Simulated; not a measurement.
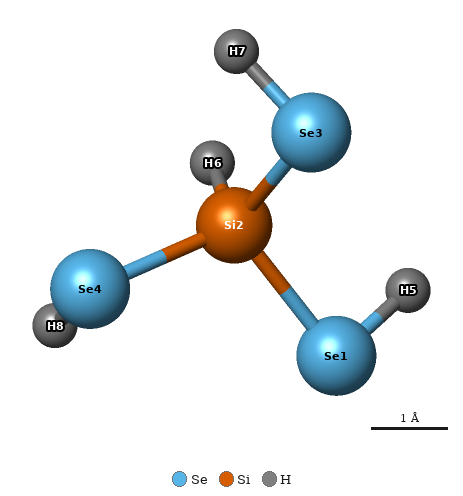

The starting structure (ball-and-stick view, seen at a tilt; atoms are numbered from 1 in the order of the input). Bond lengths as drawn: H–Se 1.47 Å, H–Si 1.48 Å and Se–Si 2.27 Å.

## SiH$_{4}$Se$_{3}$: molecular dynamics (part 1 of 2)

The run: molecular dynamics of SiH$_{4}$Se$_{3}$, SMILES [SeH][SiH]([SeH])[SeH]. Method and program: RKS revPBE-d3bjatm/6-31G*.

The geometry comes from this level: PBE0-D4/def2-TZVP. Figures and captions count atoms from 1; the log counts them from 0 in places.

### The input
```yaml
crystal:
  periodic: [false, false, false]
  atoms:
    - {symbol: Se, position_ang: [-1.530994, 1.101112, -1.194984]}
    - {symbol: Si, position_ang: [0.018593, 0.032321, 0.074967]}
    - {symbol: Se, position_ang: [2.002069, 0.093215, -1.028788]}
    - {symbol: Se, position_ang: [-0.610782, -2.139710, 0.281115]}
    - {symbol: H, position_ang: [-0.952343, 2.425244, -0.915723]}
    - {symbol: H, position_ang: [0.138787, 0.672594, 1.406816]}
    - {symbol: H, position_ang: [2.744245, -0.433898, 0.127702]}
    - {symbol: H, position_ang: [-1.717276, -1.807979, 1.193097]}
basis:
  gaussian: {orbitals: "6-31G*"}
hamiltonian: {xc: {name: revPBE}, dispersion: d3bjatm}
md: {timestep: 1 fs, n_steps: 20, ensemble: nvt_nose_hoover, temperature: 700, initial_velocities: maxwell_boltzmann, seed: 509}
```

Machine: 4 threads of Intel Xeon @ 2.90GHz, 15 GiB of memory available, shared host.

Launched with:
```bash
dft run in.yaml --threads 4 --pin off --events-out ev --progress --plain --max-ram 11315MiB
```

### The program's output
```
Functional definition: revPBE
  name "revPBE"
  cite "Zhang & Yang, Phys. Rev. Lett. 80, 890 (1998) doi:10.1103/PhysRevLett.80.890"
  cite "Perdew, Burke & Ernzerhof, Phys. Rev. Lett. 77, 3865 (1996) doi:10.1103/PhysRevLett.77.3865"
  parameter kappa = 1.245
  parameter beta = 0.06672455060314922
  exchange = pbe_x(kappa = kappa, mu = beta*pi^2/3)
  correlation = pbe_c(beta = beta)
1494 factors; their error is unknown
mean field evaluation 1: about -203951.1948 eV, gradient 1.6e1 eV
mean field evaluation 2: about -203951.4647 eV, gradient 1.2e1 eV
mean field evaluation 4: about -203951.9630 eV, gradient 1.0e0 eV
mean field evaluation 8: about -203951.8298 eV, gradient 4.6e-2 eV
mean field -203951.82979880 eV, -7495.0915015903 hartree, gradient 2.9e-5 eV, S^2 0.000000; 0 other end points of the search recorded, 0 dependent functions left out
the calculation of the forces begins
reference -203951.82984701 eV, -7495.0915033622 hartree; 60, 60 occupied and 72, 72 virtual orbitals, 1494 factors
md step     0: t =     0.00 fs  T =   700.0 K  F+E_penalty+E_count = -203952.49281226 eV  E_kin = 0.542892 eV  conserved = -203951.94992026 eV  (25 SCF iters)
these checks for a lower state are left out or cut short: starts, cluster_reference, orbital_swaps, neighbouring_geometries, increment
1494 factors; their error is unknown
mean field evaluation 16: about -203951.9409 eV, gradient 1.1e0 eV
mean field -203951.81054467 eV, -7495.0907940143 hartree, gradient 1.8e-5 eV, S^2 0.000000; 0 other end points of the search recorded, 0 dependent functions left out
[... from here on the field's lines of each further geometry are left out, up to the last ...]
md step     1: t =     1.00 fs  T =   677.8 K  F+E_penalty+E_count = -203952.47466636 eV  E_kin = 0.525688 eV  conserved = -203951.94897908 eV  (27 SCF iters, 3 dispersion substeps)
md step     2: t =     2.00 fs  T =   656.0 K  F+E_penalty+E_count = -203952.45747282 eV  E_kin = 0.508798 eV  conserved = -203951.94867850 eV  (27 SCF iters, 3 dispersion substeps)
md step     3: t =     3.00 fs  T =   640.0 K  F+E_penalty+E_count = -203952.44561697 eV  E_kin = 0.496375 eV  conserved = -203951.94925532 eV  (28 SCF iters, 3 dispersion substeps)
md step     4: t =     4.00 fs  T =   619.9 K  F+E_penalty+E_count = -203952.43082521 eV  E_kin = 0.480792 eV  conserved = -203951.95006516 eV  (28 SCF iters, 3 dispersion substeps)
md step     5: t =     5.00 fs  T =   581.6 K  F+E_penalty+E_count = -203952.40132577 eV  E_kin = 0.451078 eV  conserved = -203951.95030714 eV  (28 SCF iters, 3 dispersion substeps)
md step     6: t =     6.00 fs  T =   520.7 K  F+E_penalty+E_count = -203952.35354765 eV  E_kin = 0.403866 eV  conserved = -203951.94978206 eV  (28 SCF iters, 3 dispersion substeps)
md step     7: t =     7.00 fs  T =   447.0 K  F+E_penalty+E_count = -203952.29543211 eV  E_kin = 0.346713 eV  conserved = -203951.94887348 eV  (28 SCF iters, 3 dispersion substeps)
md step     8: t =     8.00 fs  T =   377.9 K  F+E_penalty+E_count = -203952.24093568 eV  E_kin = 0.293053 eV  conserved = -203951.94810728 eV  (28 SCF iters, 3 dispersion substeps)
md step     9: t =     9.00 fs  T =   328.1 K  F+E_penalty+E_count = -203952.20197754 eV  E_kin = 0.254458 eV  conserved = -203951.94782836 eV  (28 SCF iters, 3 dispersion substeps)
md step    10: t =    10.00 fs  T =   303.3 K  F+E_penalty+E_count = -203952.18295619 eV  E_kin = 0.235259 eV  conserved = -203951.94810730 eV  (28 SCF iters, 3 dispersion substeps)
md step    11: t =    11.00 fs  T =   298.3 K  F+E_penalty+E_count = -203952.17956306 eV  E_kin = 0.231330 eV  conserved = -203951.94876728 eV  (28 SCF iters, 3 dispersion substeps)
md step    12: t =    12.00 fs  T =   300.3 K  F+E_penalty+E_count = -203952.18165922 eV  E_kin = 0.232912 eV  conserved = -203951.94943020 eV  (29 SCF iters, 3 dispersion substeps)
md step    13: t =    13.00 fs  T =   297.2 K  F+E_penalty+E_count = -203952.17926995 eV  E_kin = 0.230482 eV  conserved = -203951.94964714 eV  (29 SCF iters, 3 dispersion substeps)
md step    14: t =    14.00 fs  T =   285.5 K  F+E_penalty+E_count = -203952.16949775 eV  E_kin = 0.221394 eV  conserved = -203951.94916063 eV  (29 SCF iters, 3 dispersion substeps)
md step    15: t =    15.00 fs  T =   274.8 K  F+E_penalty+E_count = -203952.16008260 eV  E_kin = 0.213111 eV  conserved = -203951.94824541 eV  (29 SCF iters, 3 dispersion substeps)
md step    16: t =    16.00 fs  T =   281.9 K  F+E_penalty+E_count = -203952.16479025 eV  E_kin = 0.218600 eV  conserved = -203951.94770515 eV  (27 SCF iters, 3 dispersion substeps)
md step    17: t =    17.00 fs  T =   316.0 K  F+E_penalty+E_count = -203952.19144829 eV  E_kin = 0.245084 eV  conserved = -203951.94816687 eV  (45 SCF iters, 3 dispersion substeps)
md step    18: t =    18.00 fs  T =   368.5 K  F+E_penalty+E_count = -203952.23301646 eV  E_kin = 0.285829 eV  conserved = -203951.94934889 eV  (29 SCF iters, 3 dispersion substeps)
md step    19: t =    19.00 fs  T =   417.9 K  F+E_penalty+E_count = -203952.27180811 eV  E_kin = 0.324080 eV  conserved = -203951.95033081 eV  (28 SCF iters, 3 dispersion substeps)
the calculation of the forces begins
reference -203951.63771181 eV, -7495.0844425236 hartree; 60, 60 occupied and 72, 72 virtual orbitals, 1494 factors
1494 factors; their error is unknown
mean field evaluation 192: about -203951.6377 eV, gradient 4.7e-2 eV
mean field -203951.63766355 eV, -7495.0844407503 hartree, gradient 1.7e-5 eV, S^2 0.000000; 1 other end points of the search recorded, 0 dependent functions left out
the calculation of the forces begins
reference -203951.63771181 eV, -7495.0844425236 hartree; 60, 60 occupied and 72, 72 virtual orbitals, 1494 factors
md step    20: t =    20.00 fs  T =   445.6 K  F+E_penalty+E_count = -203952.29295965 eV  E_kin = 0.345585 eV  conserved = -203951.95049077 eV  (44 SCF iters, 3 dispersion substeps)
```

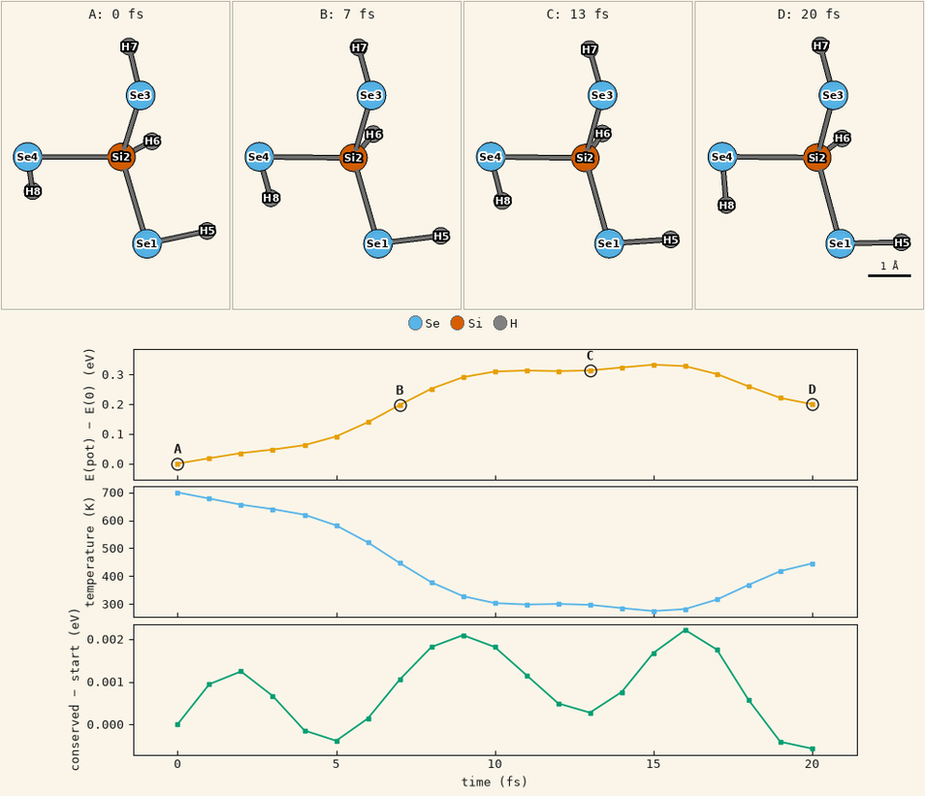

Frames of the molecular dynamics (ball-and-stick, seen at a tilt) above the curves, on which the letters mark them. The trajectory kept here has 21 frames over 20 fs. The temperature starts at 700 K, ranges from 275 to 700 K and averages 326 K over the second half. The potential energy ends 0.200 eV above its first value. The conserved quantity stays within 0.0028 eV. After an unweighted best fit of the last frame on the first, the root-mean-square displacement is 0.19 Å.

```
Total energy: -203952.29300791 eV, -7495.1085242112 hartree
Atom 0 at    -1.526904     1.086375    -1.208286 Å, force    -0.205055     0.218665     0.265753 eV/Å
Atom 1 at    -0.040564     0.085075     0.243923 Å, force     1.140647    -0.098468    -1.162186 eV/Å
Atom 2 at     2.008354     0.070628    -1.053312 Å, force    -0.539470    -0.036247     1.295740 eV/Å
Atom 3 at    -0.592972    -2.121046     0.258505 Å, force    -0.546134    -0.110585     0.170310 eV/Å
Atom 4 at    -1.267103     2.504317    -0.792597 Å, force     0.062968    -0.127911     0.016578 eV/Å
Atom 5 at     0.106659     0.578349     1.654603 Å, force    -0.042407     0.297074    -0.160924 eV/Å
Atom 6 at     2.749609    -0.498476     0.143684 Å, force    -0.052215     0.150647    -0.416368 eV/Å
Atom 7 at    -1.935598    -1.736138     0.833509 Å, force     0.181666    -0.293175    -0.008903 eV/Å
Dipole moment:    -0.109304     0.199612     0.360714 e Å
```

### Trajectory as extended XYZ (Å, eV, eV/Å), 21 frames, from step=0 to step=20
```
8
Properties=species:S:1:pos:R:3:forces:R:3 step=0 time_fs=0.0 energy=-203952.49281 temperature=700.0
Se   -1.5310    1.1011   -1.1950   -0.4989  -0.1802  -0.3254
Si    0.0186    0.0323    0.0750    0.0057   0.0312   0.0652
Se    2.0021    0.0932   -1.0288    0.1812   0.1886  -0.5646
Se   -0.6108   -2.1397    0.2811    0.2173  -0.5412  -0.2177
H    -0.9523    2.4252   -0.9157    0.1729   0.4385   0.0887
H     0.1388    0.6726    1.4068    0.0250   0.1340   0.2782
H     2.7442   -0.4339    0.1277    0.2562  -0.1635   0.3711
H    -1.7173   -1.8080    1.1931   -0.3595   0.0925   0.3044
8
Properties=species:S:1:pos:R:3:forces:R:3 step=1 time_fs=1.0 energy=-203952.47467 temperature=677.8
Se   -1.5303    1.1002   -1.1956   -0.6199  -0.4191  -0.3391
Si    0.0124    0.0358    0.0844    0.1883  -0.1139  -0.1840
Se    2.0026    0.0920   -1.0305    0.0886   0.1859  -0.4136
Se   -0.6095   -2.1384    0.2800    0.3260  -0.5748  -0.3452
H    -0.9768    2.4206   -0.9126    0.2834   0.6931   0.1453
H     0.1468    0.6240    1.4297    0.0146   0.2786   0.3821
H     2.7323   -0.4375    0.1360    0.2499  -0.1451   0.3188
H    -1.7183   -1.7788    1.1640   -0.5309   0.0954   0.4358
8
Properties=species:S:1:pos:R:3:forces:R:3 step=2 time_fs=2.0 energy=-203952.45747 temperature=656.0
Se   -1.5296    1.0992   -1.1963   -0.6715  -0.5073  -0.3243
Si    0.0062    0.0393    0.0938    0.3740  -0.2018  -0.3226
Se    2.0032    0.0908   -1.0323    0.0460   0.1502  -0.1944
Se   -0.6081   -2.1372    0.2789    0.3065  -0.5737  -0.3696
H    -0.9985    2.4225   -0.9081    0.3238   0.7936   0.1710
H     0.1550    0.5780    1.4562   -0.0030   0.3710   0.3857
H     2.7227   -0.4424    0.1473    0.1989  -0.0943   0.1939
H    -1.7243   -1.7487    1.1390   -0.5747   0.0624   0.4603
8
Properties=species:S:1:pos:R:3:forces:R:3 step=3 time_fs=3.0 energy=-203952.44562 temperature=640.0
Se   -1.5290    1.0981   -1.1970   -0.6476  -0.4086  -0.2723
Si    0.0002    0.0426    0.1030    0.5632  -0.2379  -0.3383
Se    2.0038    0.0896   -1.0341    0.0342   0.0938   0.0642
Se   -0.6068   -2.1360    0.2778    0.1495  -0.5256  -0.2925
H    -1.0171    2.4321   -0.9020    0.2880   0.7035   0.1562
H     0.1632    0.5356    1.4864   -0.0309   0.4163   0.2782
H     2.7150   -0.4483    0.1604    0.1231  -0.0241   0.0249
H    -1.7359   -1.7180    1.1184   -0.4793  -0.0174   0.3796
8
Properties=species:S:1:pos:R:3:forces:R:3 step=4 time_fs=4.0 energy=-203952.43082 temperature=619.9
Se   -1.5285    1.0970   -1.1977   -0.5675  -0.1511  -0.1874
Si   -0.0057    0.0460    0.1122    0.7520  -0.2399  -0.2543
Se    2.0043    0.0884   -1.0359    0.0312   0.0321   0.3264
Se   -0.6054   -2.1350    0.2766   -0.1091  -0.4354  -0.1482
H    -1.0330    2.4483   -0.8943    0.1959   0.4508   0.1051
H     0.1710    0.4972    1.5193   -0.0685   0.4314   0.0824
H     2.7084   -0.4544    0.1739    0.0445   0.0494  -0.1526
H    -1.7520   -1.6875    1.1015   -0.2786  -0.1374   0.2286
```

The run behind this (8 atoms in its input) took 31 s of wall time on 4 threads of Intel Xeon Platinum 8375C. The machine was shared, and the program was a development build.
